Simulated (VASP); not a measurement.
## Single-point calculation of YZn (part 1 of 2)

System: YZn (8 atoms in the cell).
Method: Kohn-Sham DFT of a periodic cell, LDA, VASP PAW LDA potentials, minimal, no spin polarisation (VASP 6.6.1).

The structure derives from a Materials Project entry. It belongs to a series of runs on one base structure; here: scf = ALGO=Normal IMIX=4 AMIX=0.4 BMIX=0.3 MAXMIX=-45 NELMDL=-5 EDIFF=1e-06 NELM=100 empty=6; supercell [1, 1, 4], atoms moved at random by about 0.05 A.

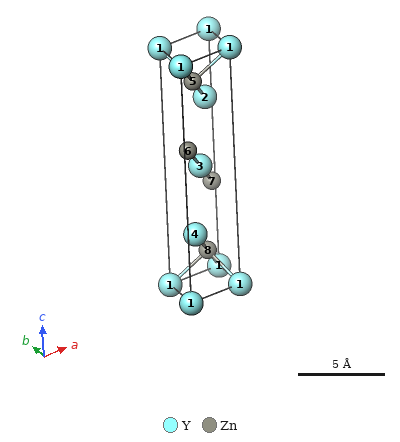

Fig. 1: The structure (ball-and-stick view of the reduced cell, seen slightly off an axis; atoms are numbered from 1 in the order of the input).

## INCAR
```
ALGO     = Normal         # electronic algorithm
AMIX     = 0.4          
BMIX     = 0.3          
EDIFF    = 1E-6           # SCF threshold, eV
ENCUT    = 500            # plane-wave cutoff, eV
IMIX     = 4            
ISIF     = 2              # what is computed and relaxed
ISMEAR   = 1              # smearing method
LASPH    = T              # aspherical terms in the spheres
LCHARG   = F              # write CHGCAR
LREAL    = F              # projectors in reciprocal space
LWAVE    = F              # write WAVECAR
MAXMIX   = -45          
NBANDS   = 52             # bands
NELM     = 100            # most SCF steps
NELMDL   = -5           
PREC     = Accurate       # precision mode
SIGMA    = 0.1            # smearing width, eV
```

## KPOINTS
```
k-points
0
Gamma
  5 5 2
```

## POSCAR
```
YZn
1.0
    0.0000000000      2.9629870000      2.9629870000
    2.9629870000      0.0000000000      2.9629870000
   11.8519480000     11.8519480000      0.0000000000
Y Zn
4 4
Direct
    0.0040830000     -0.0007370000      0.0010590000
    0.0134400000     -0.0089210000      0.2489320000
    0.0075060000     -0.0038150000      0.4995940000
    0.0014230000      0.0041130000      0.7497160000
    0.5004630000      0.4946560000      0.1244720000
    0.4956890000      0.5013500000      0.3761780000
    0.5026980000      0.4973850000      0.6236750000
    0.5130430000      0.4971500000      0.8750150000
```

Machine: 1 thread of Intel Xeon (Granite Rapids), 64 GiB of memory available, shared host.

Launch command:
```bash
cat potpaw_LDA.64/Y_sv/POTCAR potpaw_LDA.64/Zn/POTCAR > POTCAR
mpirun -np 1 vasp_std > vasp.out
```

## OSZICAR
```
N       E                     dE             d eps       ncg     rms          rms(c)
DAV:   1     0.799509838946E+03    0.79951E+03   -0.42553E+04  2704   0.199E+03
DAV:   2     0.511846746086E+02   -0.74833E+03   -0.73758E+03  2712   0.504E+02
DAV:   3    -0.303321839725E+02   -0.81517E+02   -0.79617E+02  3476   0.153E+02
DAV:   4    -0.370417842838E+02   -0.67096E+01   -0.65627E+01  3944   0.304E+01
DAV:   5    -0.374125164746E+02   -0.37073E+00   -0.36938E+00  3940   0.610E+00    0.552E+01
DAV:   6    -0.356272014655E+02    0.17853E+01   -0.49287E+00  3072   0.148E+01    0.343E+01
DAV:   7    -0.395838239206E+02   -0.39566E+01   -0.24167E+01  3864   0.359E+01    0.180E+01
DAV:   8    -0.384499156460E+02    0.11339E+01   -0.66053E+01  3632   0.154E+01    0.175E+01
DAV:   9    -0.355087925015E+02    0.29411E+01   -0.14298E+01  3412   0.818E+00    0.757E+00
DAV:  10    -0.360408485770E+02   -0.53206E+00   -0.57069E+00  3952   0.886E+00    0.735E+00
DAV:  11    -0.354590297753E+02    0.58182E+00   -0.40272E+00  3376   0.374E+00    0.289E+00
DAV:  12    -0.354336249214E+02    0.25405E-01   -0.78322E-01  3260   0.286E+00    0.231E+00
DAV:  13    -0.354138769571E+02    0.19748E-01   -0.16977E-01  3312   0.263E+00    0.180E+00
DAV:  14    -0.354085570626E+02    0.53199E-02   -0.48243E-02  3392   0.141E+00    0.124E+00
DAV:  15    -0.354076350422E+02    0.92202E-03   -0.12474E-02  3312   0.717E-01    0.627E-01
DAV:  16    -0.354082059972E+02   -0.57095E-03   -0.79627E-03  3168   0.631E-01    0.584E-01
DAV:  17    -0.354071523291E+02    0.10537E-02   -0.57578E-03  3312   0.731E-01    0.301E-01
DAV:  18    -0.354070636078E+02    0.88721E-04   -0.16984E-03  3248   0.458E-01    0.128E-01
DAV:  19    -0.354070059954E+02    0.57612E-04   -0.37209E-04  3300   0.214E-01    0.860E-02
DAV:  20    -0.354069992391E+02    0.67564E-05   -0.21396E-04  3268   0.131E-01    0.529E-02
DAV:  21    -0.354069972686E+02    0.19705E-05   -0.32676E-05  3508   0.679E-02    0.283E-02
DAV:  22    -0.354069958171E+02    0.14515E-05   -0.15245E-05  2812   0.228E-02    0.111E-02
DAV:  23    -0.354069956725E+02    0.14456E-06   -0.47696E-06  2216   0.218E-02
   1 F= -.35406996E+02 E0= -.35409065E+02  d E =0.620915E-02
```

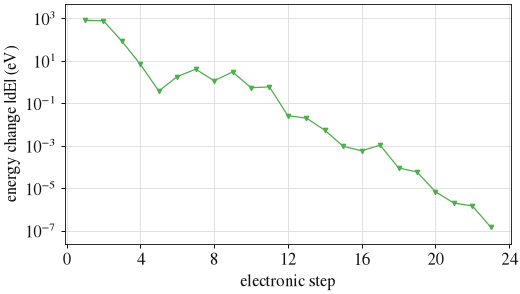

Fig. 2: Convergence of the self-consistent field: energy change |dE| against the electronic step. It takes 23 electronic steps. The density is held fixed in the first few steps, and dE rises again when its update begins.

## Parts of OUTCAR
```
AMIX = 0.4
   EDIFF = 1E-6
   ENCUT = 500
   IMIX = 4
   ISIF = 2
   ISMEAR = 1
   LASPH = T
   LREAL = F
   NELM = 100
   NELMDL = -5
   PREC = Accurate

 Found     26 irreducible k-points:

 Following reciprocal coordinates:
            Coordinates               Weight
  0.000000  0.000000  0.000000      1.000000
  0.200000  0.000000  0.000000      2.000000
  0.400000  0.000000  0.000000      2.000000
  0.000000  0.200000  0.000000      2.000000
  0.200000  0.200000  0.000000      2.000000
  0.400000  0.200000  0.000000      2.000000
   k-points           NKPTS =     26   k-points in BZ     NKDIM =     26   number of bands    NBANDS=     52
   number of dos      NEDOS =    301   number of ions     NIONS =      8
   total plane-waves  NPLWV = 129024
   dimension x,y,z NGX =    32 NGY =   32 NGZ =  126
   dimension x,y,z NGXF=    64 NGYF=   64 NGZF=  252
   ions per type =               4   4
   NGX,Y,Z   is equivalent  to a cutoff of  12.70, 12.70, 12.50 a.u.
   NGXF,Y,Z  is equivalent  to a cutoff of  25.39, 25.39, 24.99 a.u.
 SYSTEM =  unknown system
   PREC   = accura    normal or accurate (medium, high low for compatibility)
   ISTART =      0    job   : 0-new  1-cont  2-samecut
   ICHARG =      2    charge: 1-file 2-atom 10-const
   ISPIN  =      1    spin polarized calculation?
   LNONCOLLINEAR =      F non collinear calculations
   LSORBIT =      F    spin-orbit coupling
   LASPH  =      T    aspherical Exc in radial PAW
   ENCUT  =  500.0 eV  36.75 Ry    6.06 a.u.   7.64  7.64 30.56*2*pi/ulx,y,z
   NELM   =    100;   NELMIN=  2; NELMDL= -5     # of ELM steps
   EDIFF  = 0.1E-05   stopping-criterion for ELM
   LREAL  =      F    real-space projection
   EDIFFG = 0.1E-04   stopping-criterion for IOM
   NSW    =      0    number of steps for IOM
   IBRION =     -1    ionic relax: 0-MD 1-quasi-New 2-CG
   NFREE  =      0    steps in history (QN), initial steepest desc. (CG)
   ISIF   =      2    stress and relaxation
   ISYM   =      2    0-nonsym 1-usesym 2-fastsym
   POTIM  = 0.5000    time-step for ionic-motion
   TEBEG  =    0.0;   TEEND  =   0.0 temperature during run
   PSTRESS=    0.0 pullay stress
   NELECT =      92.0000    total number of electrons
   NUPDOWN=      -1.0000    fix difference up-down
   EMIN   =  10.00;   EMAX   =-10.00  energy-range for DOS
   EFERMI =   0.00;   METHOD = LEGACY
   ISMEAR =     1;   SIGMA  =   0.10  broadening in eV -4-tet -1-fermi 0-gaus
   EFERMI_NEDOS =   21; number of points for ismear=-14 and -15
   IALGO  =     38    algorithm
   IMIX   =      4    mixing-type and parameters
     AMIX     =   0.40;   BMIX     =  0.30
     AMIX_MAG =   1.60;   BMIX_MAG =  0.30
  volume/ion in A,a.u.               =      26.01       175.54
  Fermi-wavevector in a.u.,A,eV,Ry     =   1.247128  2.356730 21.161526  1.555328
  Thomas-Fermi vector in A             =   2.381274
   LORBIT       =      0    0 simple, 1 ext, 2 COOP (PROOUT), +10 PAW based schemes
   GGA     = CA    functional components
   LHFCALC =     F    Hartree Fock is set to
   AEXX    =    0.0000 exact exchange contribution
   IVDW    =     0    specifies the selected vdW correction
   LEPSILON=     F    determine dielectric tensor
   LRPA    =     F    only Hartree local field effects (RPA)
 non-spin polarized calculation
 Methfessel and Paxton  Order N= 1 SIGMA  =   0.10
  energy-cutoff  :      500.00
  volume of cell :      208.10
 maximum number of plane-waves:      5335
   NGX = 15   NGY = 15   NGZ = 61

 number of electron      91.9999989 magnetization

 Free energy of the ion-electron system (eV)
  ---------------------------------------------------
  ext. energy  EPLUGINS =         0.00000000
  ---------------------------------------------------
  free energy    TOTEN  =       -35.40699567 eV

  energy without entropy =      -35.41320483  energy(sigma->0) =      -35.40906539

 E-fermi :   2.1779     XC(G=0):  -9.9913     alpha+bet : -7.9307

 val. band max:        2.1292131390   @ k =   0.0000   0.4000   0.5000
 cond. band min:       2.1980026860   @ k =   0.4000   0.2000   0.0000
 fundamental gap:      0.0687895470
 Fermi energy:         2.1779029809

 k-point     1 :       0.0000    0.0000    0.0000
  band No.  band energies     occupation
      1     -40.5516      2.00000
      2     -40.5503      2.00000
      3     -40.5261      2.00000
      4     -40.5125      2.00000
      5     -20.7164      2.00000
      6     -20.6603      2.00000
      7     -20.6352      2.00000
      8     -20.6133      2.00000
      9     -20.6095      2.00000
     10     -20.6063      2.00000
     11     -20.6029      2.00000
     12     -20.5877      2.00000
     13     -20.5777      2.00000
     14     -20.5767      2.00000
     15     -20.5750      2.00000
     16     -20.5638      2.00000
     17      -5.1804      2.00000
     18      -5.1781      2.00000
     19      -5.1303      2.00000
     20      -5.1286      2.00000
     21      -5.1213      2.00000
     22      -5.1167      2.00000
     23      -5.0882      2.00000
     24      -5.0857      2.00000
     25      -5.0852      2.00000
     26      -5.0749      2.00000
     27      -5.0724      2.00000
     28      -5.0701      2.00000
     29      -5.0680      2.00000
     30      -5.0582      2.00000
     31      -5.0520      2.00000
     32      -5.0520      2.00000
     33      -5.0439      2.00000
     34      -5.0416      2.00000
     35      -5.0068      2.00000
     36      -5.0053      2.00000
     37      -4.3213      2.00000
     38      -3.4106      2.00000
     39      -3.3824      2.00000
     40      -1.3816      2.00000
     41      -0.5502      2.00000
     42       2.0061      2.03552
     43       2.0511      2.07038
     44       2.2243      0.30100
     45       2.2285      0.25292
     46       2.9954     -0.00000
     47       2.9971     -0.00000
     48       3.0307     -0.00000
     49       3.0315     -0.00000
     50       3.7402     -0.00000
     51       3.7424     -0.00000
     52       3.7470     -0.00000

 k-point     2 :       0.2000    0.0000    0.0000
  band No.  band energies     occupation
      1     -40.5495      2.00000
      2     -40.5484      2.00000
      3     -40.5242      2.00000
      4     -40.5106      2.00000
      5     -20.6967      2.00000
      6     -20.6760      2.00000
      7     -20.6442      2.00000
      8     -20.6408      2.00000
      9     -20.6212      2.00000
     10     -20.6184      2.00000
     11     -20.6157      2.00000
     12     -20.6110      2.00000
     13     -20.5963      2.00000
     14     -20.5937      2.00000
     15     -20.5845      2.00000
     16     -20.5769      2.00000
     17      -5.1601      2.00000
     18      -5.1428      2.00000
     19      -5.1416      2.00000
     20      -5.1319      2.00000
     21      -5.1217      2.00000
     22      -5.1121      2.00000
     23      -5.0988      2.00000
     24      -5.0920      2.00000
     25      -5.0781      2.00000
     26      -5.0738      2.00000
     27      -5.0701      2.00000
     28      -5.0631      2.00000
     29      -5.0599      2.00000
     30      -5.0573      2.00000
     31      -5.0356      2.00000
     32      -5.0312      2.00000
     33      -5.0261      2.00000
     34      -5.0248      2.00000
     35      -5.0159      2.00000
     36      -4.9988      2.00000
     37      -3.7203      2.00000
     38      -3.3395      2.00000
     39      -2.4656      2.00000
     40      -1.7706      2.00000
     41       0.3571      2.00000
     42       1.1387      2.00000
     43       1.9574      2.00780
     44       2.0534      2.07080
     45       2.0777      2.05068
     46       2.5711     -0.00000
     47       2.5954     -0.00000
     48       2.7088     -0.00000
     49       2.8845     -0.00000
     50       3.3093     -0.00000
     51       3.3125     -0.00000
     52       3.6291     -0.00000
```

Time and hardware: the LDA single point behind this (8 atoms in its input) took 4 min of wall time on one MPI rank of Intel Xeon 6975P-C (Granite Rapids). The machine was shared with other jobs.
